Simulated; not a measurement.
# Neighbours in HgSe, shell by shell

HgSe (space group P3₂21, No. 154), a = 4.564 Å and c = 9.964 Å. Cell and atoms were relaxed with PBE.

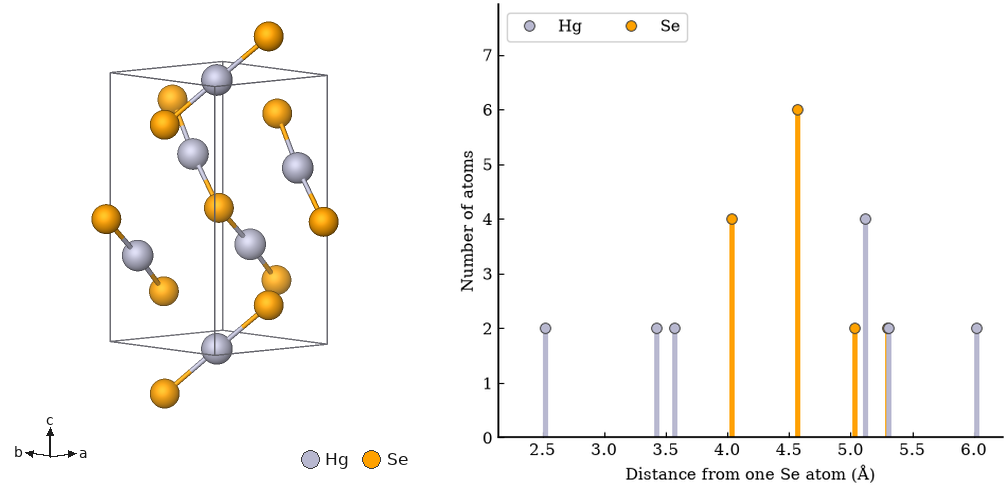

Counting outward from one Se, the atoms come in shells: 2 Hg at 2.52 Å, 2 Hg at 3.42 Å, 2 Hg at 3.57 Å and 4 Se at 4.03 Å. These are the distances at which a pair distribution function of the crystal peaks. The nearest other Se atoms lie 4.03 Å away, 1.60 times as far as the first shell.

| distance (Å) | element | atoms |
| --- | --- | --- |
| 2.519 | Hg | 2 |
| 3.425 | Hg | 2 |
| 3.568 | Hg | 2 |
| 4.033 | Se | 4 |
| 4.564 | Se | 6 |
| 5.033 | Se | 2 |
| 5.118 | Hg | 4 |
| 5.295 | Se | 2 |
| 5.308 | Hg | 2 |
| 6.023 | Hg | 2 |

This is not the usual form of HgSe, which has the space group F4̄3m.

The run (cell relaxation, PBE, HgSe, 6 atoms, k-mesh 7×7×3, cutoff 420 eV) took 2.5 min on 1 thread of AMD EPYC 7R13 (Zen 3), shared host.
